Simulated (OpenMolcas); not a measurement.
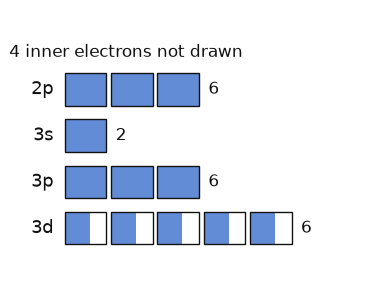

**Figure 1.** The outer shells of the leading configuration of the lowest level: a box for each of the 2l + 1 orbitals, shaded by the share of the shell that is filled, with the electron count at the right.

Co³⁺: multiconfigurational calculation (part 1 of 2)

- system: Co³⁺, among 6 point charges of −2 e at 1.61 Å, trigonal antiprism (D3d), axial distortion 1.03, whose field is part of the energies.
- method: state-averaged CASSCF, active space 6 electrons in the shell 3d, basis ANO-RCC-VDZP, DKH2 scalar Hamiltonian, spin-orbit coupling by RASSI with atomic mean-field integrals (OpenMolcas)

The input:
```
&GATEWAY
Coord
1

Co 0.0 0.0 0.0
Basis=ANO-RCC-VDZP
Group=XYZ
NoMove
AngMom=0.0 0.0 0.0
AMFI
XField
3 Angstrom 0
0.000000 1.340656 0.891483 -2.000000
1.161042 -0.670328 0.891483 -2.000000
1.161042 0.670328 -0.891483 -2.000000
&SEWARD
&RASSCF
FileOrb=start.orb
Symmetry=1
Spin=5
nActEl=6 0 0
Inactive=3 6
Ras2=5 0
CIRoot=5 5 1
SDav=5
CIMx=300
Iter=120 100
PrWF=0.3
OrbListing=Nothing
MaxOrb=0
SupSym
1
10 4 5 6 7 8 11 12 13 14 15
0
>>> COPY $Project.JobIph JOB001
&RASSCF
FileOrb=start.orb
Symmetry=1
Spin=3
nActEl=6 0 0
Inactive=3 6
Ras2=5 0
CIRoot=45 45 1
SDav=45
CIMx=300
Iter=120 100
PrWF=0.3
OrbListing=Nothing
MaxOrb=0
SupSym
1
10 4 5 6 7 8 11 12 13 14 15
0
>>> COPY $Project.JobIph JOB002
&RASSCF
FileOrb=start.orb
Symmetry=1
Spin=1
nActEl=6 0 0
Inactive=3 6
Ras2=5 0
CIRoot=50 50 1
SDav=50
CIMx=300
Iter=120 100
PrWF=0.3
OrbListing=Nothing
MaxOrb=0
SupSym
1
10 4 5 6 7 8 11 12 13 14 15
0
>>> COPY $Project.JobIph JOB003
&RASSI
NrOfJobIphs=3 5 45 50
1 2 3 4 5
1 2 3 4 5 6 7 8 9 10 11 12 13 14 15 16 17 18 19 20 21 22 23 24 25 26 27
28 29 30 31 32 33 34 35 36 37 38 39 40 41 42 43 44 45
1 2 3 4 5 6 7 8 9 10 11 12 13 14 15 16 17 18 19 20 21 22 23 24 25 26 27
28 29 30 31 32 33 34 35 36 37 38 39 40 41 42 43 44 45 46 47 48 49 50
IphNames
JOB001
JOB002
JOB003
EJob
SpinOrbit
DIPRint=1.0
SOCoupling=1000.0
Subsets=2
Property=9
'ANGMOM' 1 'ANGMOM' 2 'ANGMOM' 3 'MLTPL  1' 1 'MLTPL  1' 2 'MLTPL  1' 3
'AMFI' 1 'AMFI' 2 'AMFI' 3
SOProperty=3
'ANGMOM' 1 'ANGMOM' 2 'ANGMOM' 3
```

The file start.orb holds starting orbitals from an earlier step. A driver script formed the levels outside the program, from RASSI's spin-orbit matrix and the active-space energies, averaged over the components of each term or state.

Run as:
```bash
OMP_NUM_THREADS=1 MOLCAS_MEM=1689 MOLCAS_PROJECT=a pymolcas a.inp > a.log  # once for each step of the input, in one work folder
```

The program's output (extracts):
```
--- SEWARD ---
Basis set label: CO.ANO-RCC...5S4P2D1F.

      Electronic valence basis set:
      ------------------
      Associated Effective Charge  27.000000 au
      Associated Actual Charge     27.000000 au
      Nuclear Model: Point charge

      Shell  nPrim  nBasis  Cartesian Spherical Contaminant
         s      21       5        X
         p      15       4        X
         d      10       2                 X
         f       6       1                 X
                  Relativistic Douglas-Kroll-Hess integrals:
                    - DKH order of Hamiltonian: 2
                    - DKH order of Properties : 0
                  Atomic mean-field integrals
--- RASSCF ---
Wave function specifications:
      -----------------------------

      Number of closed shell electrons          18
      Number of electrons in active shells       6
      Max number of holes in RAS1 space          0
      Max nr of electrons in RAS3 space          0
      Number of inactive orbitals                9
      Number of active orbitals                  5
      Number of secondary orbitals              20
      Spin quantum number                      2.0
      State symmetry                             1
Orbital specifications:
      -----------------------

      Symmetry species                           1   2
                                                ag  au
      Frozen orbitals                            0   0
      Inactive orbitals                          3   6
      Active orbitals                            5   0
      RAS1 orbitals                              0   0
      RAS2 orbitals                              5   0
      RAS3 orbitals                              0   0
      Secondary orbitals                         7  13
      Deleted orbitals                           0   0
      Number of basis functions                 15  19
      Number of CSFs                             5
      Number of root(s) required                 5
      Iter CI   SX   CI       RASSCF       Energy    max ROT     max BLB   max BLB  Level Ln srch  Step   QN
          iter iter root      energy       change     param      element    value   shift minimum  type update
 Nr of preliminary CI iterations:   1
      Total energies have been shifted. Add                -1000.00 au
        1   1    7    0  -401.39196974    0.00E+00   1.74E-01*   5  12 1  4.58E-01*  0.00   0.00    SX    NO
        2   1    7    0  -401.63499428   -2.43E-01*  9.65E-02    6  12 2  3.53E-01*  0.00   0.00    SX    NO
        3   1    6    0  -401.66318181   -2.82E-02* -7.14E-02    5  11 2 -1.91E-01*  0.00   0.00    SX    NO
        4   1    7    0  -401.68004679   -1.69E-02*  5.35E-02    6  12 2  1.51E-01*  0.00   0.00    SX    NO
        5   1    6    0  -401.68617343   -6.13E-03* -2.14E-02    5  11 2 -1.13E-01*  0.00   0.56    LS   YES
        6   1    6    0  -401.69690082   -1.07E-02* -2.79E-03    6  13 1  7.75E-03*  0.00   1.10    QN   YES
        7   1    5    0  -401.69700280   -1.02E-04* -6.55E-05    6  12 2  9.40E-04*  0.00   0.98    QN   YES
        8   1    4    0  -401.69700309   -2.94E-07* -9.83E-06    6  12 2  1.07E-04*  0.00   1.13    QN   YES
        9   1    3    0  -401.69700310   -5.07E-09  -6.54E-07    6  13 1  1.34E-06   0.00   1.01    QN   YES
      Convergence after  9 iterations
       10   1    3    0  -401.69700310   -2.50E-12  -6.54E-07    5  11 2 -1.37E-07   0.00   1.01    QN   YES
      Natural orbitals and occupation numbers for root  1
      sym 1:   1.000000   1.000000   2.000000   1.000000   1.000000
      Natural orbitals and occupation numbers for root  2
      sym 1:   1.000000   2.000000   1.000000   1.000000   1.000000
      Natural orbitals and occupation numbers for root  3
      sym 1:   1.000000   1.000000   1.000000   1.000000   2.000000
::    RASSCF root number  1 Total energy:  -1401.72046591
::    RASSCF root number  2 Total energy:  -1401.71325789
::    RASSCF root number  3 Total energy:  -1401.71325787
::    RASSCF root number  4 Total energy:  -1401.66901692
::    RASSCF root number  5 Total energy:  -1401.66901689
--- RASSCF ---
Wave function specifications:
      -----------------------------

      Number of closed shell electrons          18
      Number of electrons in active shells       6
      Max number of holes in RAS1 space          0
      Max nr of electrons in RAS3 space          0
      Number of inactive orbitals                9
      Number of active orbitals                  5
      Number of secondary orbitals              20
      Spin quantum number                      1.0
      State symmetry                             1
Orbital specifications:
      -----------------------

      Symmetry species                           1   2
                                                ag  au
      Frozen orbitals                            0   0
      Inactive orbitals                          3   6
      Active orbitals                            5   0
      RAS1 orbitals                              0   0
      RAS2 orbitals                              5   0
      RAS3 orbitals                              0   0
      Secondary orbitals                         7  13
      Deleted orbitals                           0   0
      Number of basis functions                 15  19
      Number of CSFs                            45
      Number of root(s) required                45
      Iter CI   SX   CI       RASSCF       Energy    max ROT     max BLB   max BLB  Level Ln srch  Step   QN
          iter iter root      energy       change     param      element    value   shift minimum  type update
 Nr of preliminary CI iterations:   1
      Total energies have been shifted. Add                -1000.00 au
        1   1    6    0  -401.51915392    0.00E+00   8.98E-03    5  12 1 -1.74E-02*  0.00   0.00    SX    NO
        2   1    6    0  -401.51966284   -5.09E-04* -5.51E-03    4  12 2 -2.36E-02*  0.00   0.00    SX    NO
        3   1    6    0  -401.51979281   -1.30E-04* -4.65E-03    6  11 2  1.55E-02*  0.00   0.00    SX    NO
        4   1    6    0  -401.51986828   -7.55E-05* -3.68E-03    4  12 2 -1.29E-02*  0.00   0.00    SX    NO
        5   1    6    0  -401.51991801   -4.97E-05* -1.62E-03    4  12 2  1.02E-02*  0.00   0.56    LS   YES
        6   1    4    0  -401.52000420   -8.62E-05*  1.62E-05    5  10 2  7.78E-05   0.00   1.01    QN   YES
        7   1    3    0  -401.52000421   -7.37E-09   3.23E-07    4  12 2 -2.44E-06   0.00   1.01    QN   YES
      Convergence after  7 iterations
        8   1    3    0  -401.52000421   -6.14E-12   3.23E-07    4  12 2 -4.68E-07   0.00   1.01    QN   YES
      Natural orbitals and occupation numbers for root  1
      sym 1:   0.555299   0.555298   1.921956   1.483722   1.483724
      Natural orbitals and occupation numbers for root  2
      sym 1:   0.334887   1.688177   0.790809   1.917197   1.268930
      Natural orbitals and occupation numbers for root  3
      sym 1:   1.918556   1.684217   0.333822   1.272116   0.791289
::    RASSCF root number  1 Total energy:  -1401.62461744
::    RASSCF root number  2 Total energy:  -1401.62289871
::    RASSCF root number  3 Total energy:  -1401.62289870
::    RASSCF root number  4 Total energy:  -1401.60786617
::    RASSCF root number  5 Total energy:  -1401.60786616
::    RASSCF root number  6 Total energy:  -1401.60481443
::    RASSCF root number  7 Total energy:  -1401.59410457
::    RASSCF root number  8 Total energy:  -1401.59410456
::    RASSCF root number  9 Total energy:  -1401.59016223
::    RASSCF root number 10 Total energy:  -1401.58163574
::    RASSCF root number 11 Total energy:  -1401.57985154
::    RASSCF root number 12 Total energy:  -1401.57985152
::    RASSCF root number 13 Total energy:  -1401.57452162
::    RASSCF root number 14 Total energy:  -1401.57452162
::    RASSCF root number 15 Total energy:  -1401.57412593
::    RASSCF root number 16 Total energy:  -1401.57412592
::    RASSCF root number 17 Total energy:  -1401.57023314
::    RASSCF root number 18 Total energy:  -1401.55303104
::    RASSCF root number 19 Total energy:  -1401.55300495
::    RASSCF root number 20 Total energy:  -1401.55276805
::    RASSCF root number 21 Total energy:  -1401.55276805
::    RASSCF root number 22 Total energy:  -1401.55077699
::    RASSCF root number 23 Total energy:  -1401.54552523
::    RASSCF root number 24 Total energy:  -1401.54552521
::    RASSCF root number 25 Total energy:  -1401.54131713
::    RASSCF root number 26 Total energy:  -1401.54131712
::    RASSCF root number 27 Total energy:  -1401.52764360
::    RASSCF root number 28 Total energy:  -1401.51595557
::    RASSCF root number 29 Total energy:  -1401.51595556
::    RASSCF root number 30 Total energy:  -1401.51174180
--- RASSCF ---
Wave function specifications:
      -----------------------------

      Number of closed shell electrons          18
      Number of electrons in active shells       6
      Max number of holes in RAS1 space          0
      Max nr of electrons in RAS3 space          0
      Number of inactive orbitals                9
      Number of active orbitals                  5
      Number of secondary orbitals              20
      Spin quantum number                      0.0
      State symmetry                             1
Orbital specifications:
      -----------------------

      Symmetry species                           1   2
                                                ag  au
      Frozen orbitals                            0   0
      Inactive orbitals                          3   6
      Active orbitals                            5   0
      RAS1 orbitals                              0   0
      RAS2 orbitals                              5   0
      RAS3 orbitals                              0   0
      Secondary orbitals                         7  13
      Deleted orbitals                           0   0
      Number of basis functions                 15  19
      Number of CSFs                            50
      Number of root(s) required                50
      Iter CI   SX   CI       RASSCF       Energy    max ROT     max BLB   max BLB  Level Ln srch  Step   QN
          iter iter root      energy       change     param      element    value   shift minimum  type update
 Nr of preliminary CI iterations:   1
      Total energies have been shifted. Add                -1000.00 au
        1   1    5    0  -401.43192893    0.00E+00   4.88E-03    7  14 1 -8.56E-03*  0.00   0.00    SX    NO
        2   1    6    0  -401.43205507   -1.26E-04*  3.04E-03    4  12 2 -1.18E-02*  0.00   0.00    SX    NO
        3   1    6    0  -401.43208676   -3.17E-05*  2.57E-03    5  10 2  7.79E-03*  0.00   0.00    SX    NO
        4   1    6    0  -401.43210570   -1.89E-05* -2.04E-03    4  12 2 -6.49E-03*  0.00   0.00    SX    NO
        5   1    6    0  -401.43211808   -1.24E-05*  9.05E-04    4  12 2  5.17E-03*  0.00   0.56    LS   YES
        6   1    4    0  -401.43214023   -2.22E-05* -5.47E-06    6  13 1 -1.55E-05   0.00   1.00    QN   YES
        7   1    3    0  -401.43214023   -6.14E-10  -2.52E-07    4  12 2 -2.12E-06   0.00   1.03    QN   YES
      Convergence after  7 iterations
        8   1    3    0  -401.43214023   -3.64E-12  -2.52E-07    4  12 2 -3.21E-07   0.00   1.03    QN   YES
      Natural orbitals and occupation numbers for root  1
      sym 1:   0.088479   0.088479   1.942731   1.940156   1.940156
      Natural orbitals and occupation numbers for root  2
      sym 1:   0.544934   0.544934   1.960501   1.474816   1.474816
      Natural orbitals and occupation numbers for root  3
      sym 1:   0.313565   0.759915   1.959982   1.706918   1.259620
::    RASSCF root number  1 Total energy:  -1401.59804642
::    RASSCF root number  2 Total energy:  -1401.57244718
::    RASSCF root number  3 Total energy:  -1401.56962517
::    RASSCF root number  4 Total energy:  -1401.56962517
::    RASSCF root number  5 Total energy:  -1401.54533255
::    RASSCF root number  6 Total energy:  -1401.54387372
::    RASSCF root number  7 Total energy:  -1401.54387372
::    RASSCF root number  8 Total energy:  -1401.53148176
::    RASSCF root number  9 Total energy:  -1401.53148175
::    RASSCF root number 10 Total energy:  -1401.52627643
::    RASSCF root number 11 Total energy:  -1401.51701760
::    RASSCF root number 12 Total energy:  -1401.51701759
::    RASSCF root number 13 Total energy:  -1401.51638458
::    RASSCF root number 14 Total energy:  -1401.51384932
::    RASSCF root number 15 Total energy:  -1401.51249198
::    RASSCF root number 16 Total energy:  -1401.51249197
::    RASSCF root number 17 Total energy:  -1401.51123879
::    RASSCF root number 18 Total energy:  -1401.49223086
::    RASSCF root number 19 Total energy:  -1401.49223086
::    RASSCF root number 20 Total energy:  -1401.48905659
::    RASSCF root number 21 Total energy:  -1401.48735695
::    RASSCF root number 22 Total energy:  -1401.48735695
::    RASSCF root number 23 Total energy:  -1401.48255909
::    RASSCF root number 24 Total energy:  -1401.48255908
::    RASSCF root number 25 Total energy:  -1401.47626797
::    RASSCF root number 26 Total energy:  -1401.46375099
::    RASSCF root number 27 Total energy:  -1401.44696004
::    RASSCF root number 28 Total energy:  -1401.44696003
::    RASSCF root number 29 Total energy:  -1401.44330885
::    RASSCF root number 30 Total energy:  -1401.43154443
```

(Continued in part 2.) Outcome of the run: converged.

Timing: the OpenMolcas run behind this took 22 s on one thread of Arm Neoverse V1. The host was shared with other jobs.
